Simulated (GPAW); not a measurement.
**Does Li2MnO2 carry moments in GPAW?**

Aim: find out whether Li2MnO2 carries moments when they start parallel, and what they gain.

Main program and level: GPAW 26.7.0; PBE with U = 2.4 eV on Mn d; plane waves with GPAW's PAW setups, scalar-relativistic.

**1. The starting structure**

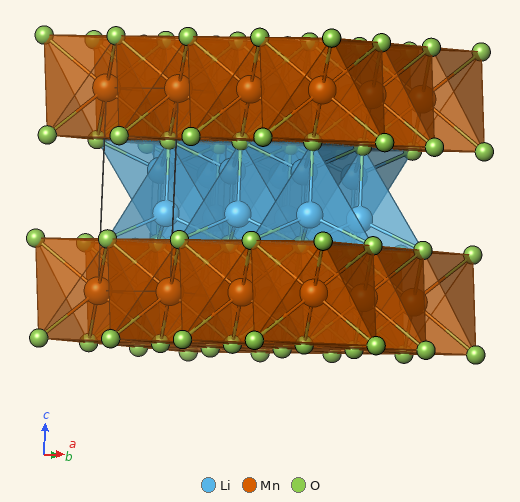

The cell as given, slightly off an axis (lithium blue, manganese orange, oxygen green). 3×2×1 cells are drawn. Some periodic images of atoms are drawn too.

Structure file:

```
Li Mn O
1.0
     3.19500    0.00000    0.00000
    -1.59750    2.76695    0.00000
     0.00000    0.00000    5.30300
Li Mn O
2 1 2
Direct
  0.66667 0.33333 0.39100
  0.33333 0.66667 0.60900
  0.00000 0.00000 0.00000
  0.33333 0.66667 0.24900
  0.66667 0.33333 0.75100
```

**2. Start 1: ferro +**

The parallel start comes first: it fits the smallest cell, keeps the most symmetry and shows whether parallel moments form. A Hubbard U of customary size acts on the open shell; it was not fitted to this crystal.

Contents of order1.py:

```python
import json
import numpy as np
from ase import Atoms
from ase.parallel import paropen, parprint
from gpaw import GPAW

atoms = Atoms(['Li', 'Li', 'Mn', 'O', 'O'],
    cell=[[3.195, 0.0, 0.0],
         [-1.5975, 2.76695117, 0.0],
         [0.0, 0.0, 5.303]],
    scaled_positions=[[0.66666667, 0.33333333, 0.391],
         [0.33333333, 0.66666667, 0.609],
         [0.0, 0.0, 0.0],
         [0.33333333, 0.66666667, 0.249],
         [0.66666667, 0.33333333, 0.751]],
    pbc=True,
    magmoms=[0.0, 0.0, 4.5, 0.0, 0.0])
atoms.calc = GPAW(mode={'name': 'pw', 'ecut': 700},
    xc='PBE',
    kpts={'size': (8, 8, 4), 'gamma': True},
    occupations={'name': 'fermi-dirac', 'width': 0.05},
    convergence={'density': 1e-05, 'energy': 1e-05},
    maxiter=200,
    setups={'Mn': ':d,2.4'},
    symmetry={'tolerance': 1e-4},
    txt='order1.txt')
e = atoms.get_potential_energy(force_consistent=True)
res = {'free_energy': e, 'energy_sigma0': atoms.get_potential_energy(), 'fermi_energy': atoms.calc.get_fermi_level()}
res['moments'] = atoms.get_magnetic_moments().tolist()
res['total'] = atoms.get_magnetic_moment()
parprint('site moments (muB):', np.round(res['moments'], 3))
parprint(f"total moment: {res['total']:.3f} muB")
parprint(f'free energy: {e:.6f} eV')
atoms.calc.write('order1.gpw')
with paropen('results.json', 'w') as f:
    json.dump(res, f)
```

Command:

```
> OMP_NUM_THREADS=1 mpirun -n 2 gpaw python order1.py > order1.log
```

Output:

```text
site moments (muB): [0.006 0.006 4.457 0.079 0.079]
total moment: 5.000 muB
free energy: -31.359952 eV

--- order1.txt ---
Input parameters:
  mode=PW(ecut=700),
  convergence={'density': 1e-05, 'energy': 1e-05},
  kpts=MonkhorstPack(size=(8, 8, 4), gamma=True),
  maxiter=200,
  occupations=Occupations(name='fermi-dirac', width=0.05),
  setups={'Mn': ':d,2.4'},
  symmetry=Symmetry(tolerance=0.0001),
  xc=XC(name='PBE')

Diagonalizing LCAO Hamiltonian
Converting LCAO to pw mode

         Li O

         O  Li

       Mn

Atoms  # Å, Bohr magnetons
|   | symbol |         x |        y |        z |    initial magnetic moments |
|---|--------|-----------|----------|----------|-----------------------------|
| 0 |     Li |  1.597500 | 0.922317 | 2.073473 | ( 0.0000,  0.0000,  0.0000) |
| 1 |     Li | -0.000000 | 1.844634 | 3.229527 | ( 0.0000,  0.0000,  0.0000) |
| 2 |     Mn |  0.000000 | 0.000000 | 0.000000 | ( 0.0000,  0.0000,  4.5000) |
| 3 |      O | -0.000000 | 1.844634 | 1.320447 | ( 0.0000,  0.0000,  0.0000) |
| 4 |      O |  1.597500 | 0.922317 | 3.982553 | ( 0.0000,  0.0000,  0.0000) |

Unit cell  # Å
| periodic |         x |        y |        z |  lengths |     angles |
|----------|-----------|----------|----------|----------|------------|
|      yes |  3.195000 | 0.000000 | 0.000000 | 3.195000 |  90.000000 |
|      yes | -1.597500 | 2.766951 | 0.000000 | 3.195000 |  90.000000 |
|      yes |  0.000000 | 0.000000 | 5.303000 | 5.303000 | 120.000000 |

Number of symmetries: 12

BZ-sampling:
  Number of BZ points: 256
  Number of IBZ points: 35

  Monkhorst-Pack size: [8, 8, 4]
  Monkhorst-Pack shift: [0.0625, 0.0625, 0.125]

K-points  # in reciprocal-cell coordinates
|     |                                coordinates |     weight |
|-----|--------------------------------------------|------------|
|   0 | (  0.00000000,   0.00000000,   0.00000000) | 0.00390625 |
|   1 | (  0.00000000,   0.00000000,   0.25000000) | 0.00781250 |
|   2 | (  0.00000000,   0.00000000,   0.50000000) | 0.00390625 |
|   3 | (  0.12500000,   0.00000000,  -0.25000000) | 0.02343750 |
|   4 | (  0.12500000,   0.00000000,   0.00000000) | 0.02343750 |
|   5 | (  0.12500000,   0.00000000,   0.25000000) | 0.02343750 |
|   6 | (  0.12500000,   0.00000000,   0.50000000) | 0.02343750 |
|   7 | (  0.25000000,  -0.12500000,   0.00000000) | 0.02343750 |
|   8 | (  0.25000000,  -0.12500000,   0.25000000) | 0.04687500 |
|   9 | (  0.25000000,  -0.12500000,   0.50000000) | 0.02343750 |
| ... |                                            |            |
|  34 | (  0.50000000,   0.50000000,   0.50000000) | 0.01171875 |

Plane wave coefficients: 2000
Cutoff: 700.0 eV

Spin-components: 2 (collinear spins)
Bands:           25
Projectors:      22
Spin-degeneracy: 1
Datatype:        complex128

Parallelization:
  kpt:    2
  domain: 1
  band:   1

Density:
  Valence electrons: 29.0
  Components: 2
  Grid points: [20 20 35]
  Charge: 0.0  # |e|

Potential:
  Grid points: [20 20 35]

species:
  Li:
    name:    Lithium
    Z:       3.0
    valence: 1
    core:    2
    charge:  0.0  # [|e|]
    compensation charges:
      type: gauss
      rc: 0.33  # [Å]
      lmax: 2
    cutoffs:
      filter: 1.91  # [Å]
      core: 2.55  # [Å]
    projectors
    | kind |    occ | energy [eV] | rcut [Å] |
    |------|--------|-------------|----------|
    |   2s |  1.000 |      -2.874 |    1.058 |
    |   2p |  0.000 |      -1.090 |    1.058 |
    |    s |        |      24.337 |    1.058 |

    Using partial waves for Li as LCAO basis

  Mn:
    name:    Manganese
    Z:       25.0
    valence: 15
    core:    10
    charge:  0.0  # [|e|]
    Hubbard: {U: 2.4,  # eV
              l: 2,
              scale: True}
    compensation charges:
      type: gauss
      rc: 0.38  # [Å]
      lmax: 2
    cutoffs:
      filter: 2.14  # [Å]
      core: 0.86  # [Å]
    projectors
    | kind |    occ | energy [eV] | rcut [Å] |
    |------|--------|-------------|----------|
    |   3s |  2.000 |     -85.859 |    1.275 |
    |   4s |  2.000 |      -5.106 |    1.275 |
    |   3p |  6.000 |     -54.597 |    1.281 |
    |   4p |  0.000 |      -1.371 |    1.281 |
    |   3d |  5.000 |      -6.771 |    1.138 |
    |    d |        |      20.441 |    1.138 |

    Using partial waves for Mn as LCAO basis

  O:
    name:    Oxygen
    Z:       8.0
    valence: 6
    core:    2
    charge:  0.0  # [|e|]
    compensation charges:
      type: gauss
      rc: 0.21  # [Å]
      lmax: 2
    cutoffs:
      filter: 1.17  # [Å]
      core: 0.83  # [Å]
    projectors
    | kind |    occ | energy [eV] | rcut [Å] |
    |------|--------|-------------|----------|
    |   2s |  2.000 |     -23.961 |    0.688 |
    |   2p |  4.000 |      -9.029 |    0.598 |
    |    s |        |       3.251 |    0.688 |
    |    p |        |      18.182 |    0.598 |
    |    d |        |       0.000 |    0.619 |

    Using partial waves for O as LCAO basis

Reference energy: -36001.368316  # eV

eigensolver:
  PPCG
  Converge bands: occupied
  niter=2

density mixing:
  MSR1-Mixer
  Pratt-step length: 0.05
  Maximum mixing coefficient: 0.75
  Old densities: 10
  SVD Regularization: 0.005
  Good broyden scale: 1.0
  Trust region scale: 1.0
  Backstep threshold: 4.0
  History deletion threshold: 6.0
  Fourier metric: weight=20.0, sigma=0.015

occupation numbers:
  Fermi-Dirac:
    width: 0.0500  # eV

poisson solver:
  ecut: 5600.0  # eV

xc functional:
  name: PBE with 2 nearest neighbor stencil

convergence criteria:
- Maximum integral of absolute [dens]ity change: 1e-05 electrons / valence electron
- Maximum [total energy] change in last 3 cyles: 1e-05 eV / valence electron
- Maximum integral of absolute [eigenst]ate change: 4e-08 eV^2 / valence electron
maximum number of iterations: 200

SCF iterations
|iter     |      energy | eigst |  dens |  magmom |
|---------|-------------|-------|-------|---------|
|iter:   1|       0s |  -33.711254 | +0.19 |       |  +4.5184|
|iter:   2|       2s |  -33.020849 | -1.61 | -0.86 |  +4.5425|
|iter:   3|       4s |  -31.309785 | -1.23 | -0.90 |  +4.7777|
|iter:   4|       7s |  -31.344059 | -2.80 | -1.37 |  +4.8885|
|iter:   5|       9s |  -31.357956 | -2.63 | -1.71 |  +4.9725|
|iter:   6|      11s |  -31.359718 | -4.08 | -2.19 |  +4.9976|
|iter:   7|      13s |  -31.359899 | -5.12 | -2.83 |  +4.9999|
|iter:   8|      16s |  -31.359950c| -5.20 | -3.14 |  +5.0005|
|iter:   9|      18s |  -31.359952c| -6.91 | -3.84 |  +5.0001|
|iter:  10|      20s |  -31.359952c| -7.24 | -4.18 |  +4.9999|
|iter:  11|      21s |  -31.359952c| -8.46c| -5.08c|  +5.0000|

Converged in 11 steps
Energy contributions relative to reference atoms: (reference = -36001.368316)

Energy contributions:
  Kinetic:          45.122273
  Coulomb:         -39.077731
  Zero:              0.493441
  External:          0.000000
  Xc:              -37.897936
  Entropy:          -0.000000
  Spinorbit:         0.000000
  ----------------------------
  Free energy:     -31.359952
  Extrapolated:    -31.359952

dipole moment: (-3.477639, -6.023447, -11.544237)  # |e|*Ang

Total magnetic moment: (0.000000, 0.000000, 4.999982)

Local magnetic moments
|        x |        y |        z |
|----------|----------|----------|
| 0.000000 | 0.000000 | 0.006302 |  # Li   0
| 0.000000 | 0.000000 | 0.006302 |  # Li   1
| 0.000000 | 0.000000 | 4.456718 |  # Mn   2
| 0.000000 | 0.000000 | 0.079062 |  # O    3
| 0.000000 | 0.000000 | 0.079062 |  # O    4

Fermi level: 5.734
Eigenvalues  # (at kpt = [0.000, 0.000, 0.000])
| band index |      eig [eV] | occ [0-1] |      eig [eV] | occ [0-1] |
|------------|---------------|-----------|---------------|-----------|
|          0 |       -75.324 |     1.000 |       -70.274 |     1.000 |
|        ... |               |           |               |           |
|          7 |         0.536 |     1.000 |         2.219 |     1.000 |
|          8 |         0.536 |     1.000 |         2.219 |     1.000 |
|          9 |         2.205 |     1.000 |         2.852 |     1.000 |
|         10 |         2.205 |     1.000 |         3.079 |     1.000 |
|         11 |         2.545 |     1.000 |         3.079 |     1.000 |
|         12 |         2.680 |     1.000 |         7.666 |     0.000 |
|         13 |         2.906 |     1.000 |         8.566 |     0.000 |
|         14 |         2.906 |     1.000 |         8.794 |     0.000 |
|         15 |         4.454 |     1.000 |         8.795 |     0.000 |
|         16 |         4.454 |     1.000 |         9.653 |     0.000 |
|         17 |         6.889 |     0.000 |         9.653 |     0.000 |
|         18 |        10.766 |     0.000 |        11.463 |     0.000 |
|         19 |        13.030 |     0.000 |        13.509 |     0.000 |
|         20 |        16.771 |     0.000 |        17.199 |     0.000 |
|         21 |        16.771 |     0.000 |        17.199 |     0.000 |
|        ... |               |           |               |           |
|         24 |        18.195 |     0.000 |        19.468 |     0.000 |

Gap: 2.212 eV
Transition (v -> c):
  (s=0, k=2, n=16, [0.00, 0.00, 0.50]) -> (s=0, k=0, n=17, [0.00, 0.00, 0.00])
Direct/indirect transitions are different
Direct gap: 2.435 eV
Transition at: (s=0, k=0, n=16, [0.00, 0.00, 0.00])
```

Run time: 28 s. Hardware: 2 MPI ranks of Arm Neoverse V2, shared host; peak memory 0.46 GiB; 56 s of CPU time.

Spin moment in the augmentation sphere by atom:

```csv
atom,spin moment in the augmentation sphere (μB)
Li1,0.01
Li2,0.01
Mn3,4.46
O4,0.08
O5,0.08
```

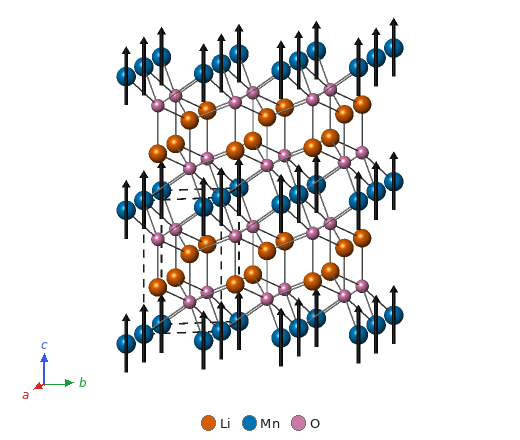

Spin moment in the augmentation sphere as arrows, the longest 4.46 μB. Up and down stand for the sign. Arrows give size and sign along the axis of quantisation, drawn up and down the page. Bonds to atoms that aren't drawn are left out. 2×3×2 cells are drawn. Some periodic images of atoms are drawn too.

Numbers from this step:

* magnetization: 5.000 μB
* final state: ferromagnetic

After 11 cycles the largest moment stands at 4.46 μB.

**3. Start 2: no spin polarisation**

A run without seeds gives the energy of the state without moments.

nospin.py is the script of step 2 with these lines changed:

```diff
@@ -15,4 +15,3 @@
          [0.66666667, 0.33333333, 0.751]],
-    pbc=True,
-    magmoms=[0.0, 0.0, 4.5, 0.0, 0.0])
+    pbc=True)
 atoms.calc = GPAW(mode={'name': 'pw', 'ecut': 700},
@@ -25,11 +24,7 @@
     symmetry={'tolerance': 1e-4},
-    txt='order1.txt')
+    txt='nospin.txt')
 e = atoms.get_potential_energy(force_consistent=True)
 res = {'free_energy': e, 'energy_sigma0': atoms.get_potential_energy(), 'fermi_energy': atoms.calc.get_fermi_level()}
-res['moments'] = atoms.get_magnetic_moments().tolist()
-res['total'] = atoms.get_magnetic_moment()
-parprint('site moments (muB):', np.round(res['moments'], 3))
-parprint(f"total moment: {res['total']:.3f} muB")
 parprint(f'free energy: {e:.6f} eV')
-atoms.calc.write('order1.gpw')
+atoms.calc.write('nospin.gpw')
 with paropen('results.json', 'w') as f:
```

Command:

```
> OMP_NUM_THREADS=1 mpirun -n 2 gpaw python nospin.py > nospin.log
```

Output:

```text
free energy: -27.718906 eV

--- nospin.txt ---
Input parameters:
  mode=PW(ecut=700),
  convergence={'density': 1e-05, 'energy': 1e-05},
  kpts=MonkhorstPack(size=(8, 8, 4), gamma=True),
  maxiter=200,
  occupations=Occupations(name='fermi-dirac', width=0.05),
  setups={'Mn': ':d,2.4'},
  symmetry=Symmetry(tolerance=0.0001),
  xc=XC(name='PBE')

Diagonalizing LCAO Hamiltonian
Converting LCAO to pw mode

         Li O

         O  Li

       Mn

Atoms  # Å, Bohr magnetons
|   | symbol |         x |        y |        z |    initial magnetic moments |
|---|--------|-----------|----------|----------|-----------------------------|
| 0 |     Li |  1.597500 | 0.922317 | 2.073473 | ( 0.0000,  0.0000,  0.0000) |
| 1 |     Li | -0.000000 | 1.844634 | 3.229527 | ( 0.0000,  0.0000,  0.0000) |
| 2 |     Mn |  0.000000 | 0.000000 | 0.000000 | ( 0.0000,  0.0000,  0.0000) |
| 3 |      O | -0.000000 | 1.844634 | 1.320447 | ( 0.0000,  0.0000,  0.0000) |
| 4 |      O |  1.597500 | 0.922317 | 3.982553 | ( 0.0000,  0.0000,  0.0000) |

Unit cell  # Å
| periodic |         x |        y |        z |  lengths |     angles |
|----------|-----------|----------|----------|----------|------------|
|      yes |  3.195000 | 0.000000 | 0.000000 | 3.195000 |  90.000000 |
|      yes | -1.597500 | 2.766951 | 0.000000 | 3.195000 |  90.000000 |
|      yes |  0.000000 | 0.000000 | 5.303000 | 5.303000 | 120.000000 |

Number of symmetries: 12

BZ-sampling:
  Number of BZ points: 256
  Number of IBZ points: 35

  Monkhorst-Pack size: [8, 8, 4]
  Monkhorst-Pack shift: [0.0625, 0.0625, 0.125]

Plane wave coefficients: 2000
Cutoff: 700.0 eV

Spin-components: 1 (collinear spins)
Bands:           22
Projectors:      22
Spin-degeneracy: 2
Datatype:        complex128

Parallelization:
  kpt:    2
  domain: 1
  band:   1

Density:
  Valence electrons: 29.0
  Components: 1
  Grid points: [20 20 35]
  Charge: 0.0  # |e|

Potential:
  Grid points: [20 20 35]

[... setups left out ...]
Reference energy: -36001.368316  # eV

eigensolver:
  PPCG
  Converge bands: occupied
  niter=2

density mixing:
  MSR1-Mixer
  Pratt-step length: 0.05
  Maximum mixing coefficient: 0.75
  Old densities: 10
  SVD Regularization: 0.005
  Good broyden scale: 1.0
  Trust region scale: 1.0
  Backstep threshold: 4.0
  History deletion threshold: 6.0
  Fourier metric: weight=20.0, sigma=0.015

occupation numbers:
  Fermi-Dirac:
    width: 0.0500  # eV

poisson solver:
  ecut: 5600.0  # eV

xc functional:
  name: PBE with 2 nearest neighbor stencil

convergence criteria:
- Maximum integral of absolute [dens]ity change: 1e-05 electrons / valence electron
- Maximum [total energy] change in last 3 cyles: 1e-05 eV / valence electron
- Maximum integral of absolute [eigenst]ate change: 4e-08 eV^2 / valence electron
maximum number of iterations: 200

SCF iterations
|iter     |      energy | eigst |  dens |
|---------|-------------|-------|-------|
|iter:   1|       0s |  -28.082265 | +0.33 |       |
|iter:   2|       1s |  -27.527616 | -1.56 | -0.99 |
|iter:   3|       2s |  -27.101946 | -0.55 | -1.06 |
|iter:   4|       3s |  -27.408136 | -2.45 | -1.41 |
|iter:   5|       4s |  -27.590522 | -2.04 | -1.66 |
|iter:   6|       5s |  -27.645123 | -3.13 | -1.98 |
|iter:   7|       6s |  -27.658462 | -3.64 | -2.55 |
|iter:   8|       7s |  -27.685208 | -3.60 | -2.77 |
|iter:   9|       8s |  -27.694520 | -4.03 | -2.88 |
|iter:  10|       9s |  -27.695873 | -4.62 | -3.11 |
|iter:  11|      10s |  -27.696070 | -4.19 | -3.24 |
|iter:  12|      11s |  -27.696749 | -5.01 | -3.13 |
|iter:  13|      12s |  -27.696741 | -6.68 | -4.03 |
|iter:  14|      13s |  -27.696754c| -7.15 | -4.28 |
|iter:  15|      13s |  -27.696753c| -8.14c| -5.45c|

Converged in 15 steps
Energy contributions relative to reference atoms: (reference = -36001.368316)

Energy contributions:
  Kinetic:          18.491291
  Coulomb:         -17.073887
  Zero:              0.562472
  External:          0.000000
  Xc:              -29.654475
  Entropy:          -0.044306
  Spinorbit:         0.000000
  ----------------------------
  Free energy:     -27.718906
  Extrapolated:    -27.696753

dipole moment: (-3.525662, -6.106626, -11.703654)  # |e|*Ang

Fermi level: 5.387
Eigenvalues  # (at kpt = [0.000, 0.000, 0.000])
| band index |      eig [eV] | occ [0-2] |
|------------|---------------|-----------|
|          0 |       -73.294 |     2.000 |
|        ... |               |           |
|          7 |         1.624 |     2.000 |
|          8 |         1.624 |     2.000 |
|          9 |         2.410 |     2.000 |
|         10 |         2.651 |     2.000 |
|         11 |         2.651 |     2.000 |
|         12 |         4.307 |     2.000 |
|         13 |         4.310 |     2.000 |
|         14 |         4.954 |     2.000 |
|         15 |         7.134 |     0.000 |
|         16 |         7.326 |     0.000 |
|         17 |         7.328 |     0.000 |
|         18 |        11.066 |     0.000 |
|         19 |        12.971 |     0.000 |
|         20 |        17.550 |     0.000 |
|         21 |        17.550 |     0.000 |

No gap
No difference between direct/indirect transitions
```

Wall time 18 s (2 MPI ranks); peak memory 0.4 GiB; 36 s of CPU time.

Numbers from this step:

| Item | Value |
| --- | --- |
| final state | non-magnetic (no spin polarisation) |

It lies 3641 meV a seeded atom over the first start.

**4. Ranking**

These are free energies at a smearing of 0.05 eV, so its entropy term is in the differences. They are divided by the number of seeded atoms, so that cells of unlike size compare.

Orders:

```csv
start,final state,typed order kept,energy over the lowest (meV a seeded atom),largest site moment (μB),net moment (μB a primitive cell),mesh matched,CPU time (s)
ferro +,ferromagnetic,yes,0,4.457,5,yes,56
no spin polarisation,non-magnetic,-,3641,0,0,yes,35.81
```

**5. Outcome**

```yaml
lower_run: with moments
largest_site_moment: 4.46 μB
run_without_spin_seeds_over_the_lowest: 3641 meV a seeded atom
```

In words: The crystal holds moments, up to 4.46 μB, and gains 3641 meV a seeded atom by them. Under a U a spinless open shell is left with part-filled orbitals, which the U penalises, so its energy is no clean measure of what the moments gain. No antiferromagnetic order was tried, so the session says nothing on how the moments order.

[Logs and program files are shortened in this print: banners, set-up blocks, solver, clock and traceback lines can be left out without a mark of their own.]

[Logs are printed without paths, hosts, clocks, repeated set-up lines and the standing remarks that a program may print on its own settings, such as how far it seeks lower states.]

[Hosts, paths, dates, database ids (printed as entryN), source tags and the programs' standing remarks are cut or masked in the printed files.]

[Where a cell is said to come from a database of computed structures, the database is the Materials Project.]
